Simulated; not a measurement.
# MoSe2 (P6_3/mmc): energy less the reference against volume, fitted and tested on a withheld row

The database entry behind the starting cell has ideal inner coordinates that were not refined, so it need not match the best structure at ambient conditions.

System: MoSe2 (P6_3/mmc), 4 Se and 2 Mo in the cell. From the study “Phonons of MoSe2 (P6_3/mmc) against volume”.

Method: DFT PBE+D3(BJ), scalar-relativistic, plane waves, PAW; PAW set soft_1. Settings shared by all rows: cutoff 420 eV. Only the zone centre was solved, so an instability at another wavevector cannot show here.

Each row is one cell with its response, relaxed at fixed volume as far as symmetry leaves anything free; energies are extrapolated to zero smearing, and E0 is that at rest; the axis is the Cartesian z axis of the cell; shape and atoms are relaxed in each cell where symmetry leaves them free.

Results; the value marked ? is withheld:

```tsv
volume (Å³/atom)	energy less the reference (meV/atom)
17.758	42.04
18.153	25.06
18.548	13.10
18.942	5.40
19.337	1.24
19.534	0.30
19.732	0.00
20.126	1.09
20.521	3.97
20.915	?
```

**Question.** Choose a law, fit it, and give the withheld energy less the reference (volume = 20.915 Å³/atom).

**Law.** Energy against volume follows the Birch–Murnaghan form, which is a polynomial in the Eulerian strain: third order, a cubic in t = (V/19.534)^(−2/3) − 1. In symbols, E = c0 + c1 t + c2 t² + c3 t³, with energy less the reference in meV/atom.

**Fit.** Least squares on 9 rows gives c0 = 0.30171, c1 = 93.5453, c2 = 7037.79 and c3 = 18857.3.

```tsv
volume (Å³/atom)	t	computed	fit	computed − fit
17.758	0.06561	42.04	42.060	-0.020
18.153	0.050095	25.06	25.020	0.040
18.548	0.035133	13.10	13.093	0.007
18.942	0.020728	5.40	5.433	-0.033
19.337	0.0067803	1.24	1.265	-0.025
19.534	0	0.30	0.302	-0.002
19.732	-0.0067009	0.00	-0.015	0.015
20.126	-0.019707	1.09	1.047	0.043
20.521	-0.032327	3.97	3.995	-0.025
```

The slope vanishes at t = -0.006834, so the minimum lies at V = 19.534 × (1 + t)^(−3/2) = 19.74 Å³/atom. There B = V d²E/dV² = (4/9)(1 + t)² (d²E/dt²) / V = 47.3 GPa.

**Prediction.** At volume = 20.915 Å³/atom, t = -0.044519, so the law predicts 8.422 meV/atom. The computed value is 8.18 meV/atom, 0.242 below the prediction. The row lies beyond the fitted rows, so this is an extrapolation. The miss is 9 times the rms residual of the fit, 0.027.

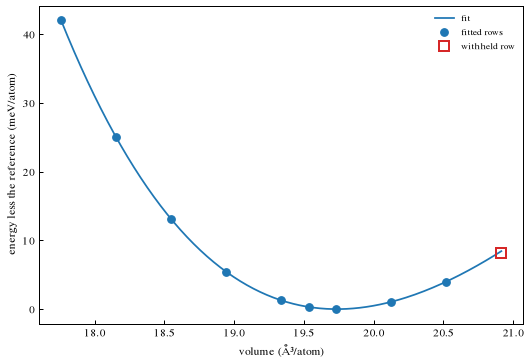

The rows, the fitted law and the withheld row.

Wall times in the study that this comes from, which may hold more runs than are used here (PBE+D3(BJ), MoSe2, 6 atoms, cutoff 420 eV), all on 4 threads of Intel Xeon Platinum 8488C (Sapphire Rapids), shared host:

| run | k-mesh | runs | wall time |
| --- | --- | --- | --- |
| cell relaxation | 9×9×2 | 2 | 9.9 to 13 s each |
| cell relaxation | 12×12×3 | 10 | 5.7 to 22 s each |
| DFPT phonons and Raman tensors | 12×12×3 | 1 | 18 min |
| DFPT phonons | 12×12×3 | 9 | 2.4 to 3.1 min each |

[Logs are printed without paths, hosts, clocks, repeated set-up lines and the standing remarks that a program may print on its own settings, such as how far it seeks lower states.]

[Hosts, paths, dates, database ids (printed as entryN), source tags and the programs' standing remarks are cut or masked in the printed files.]
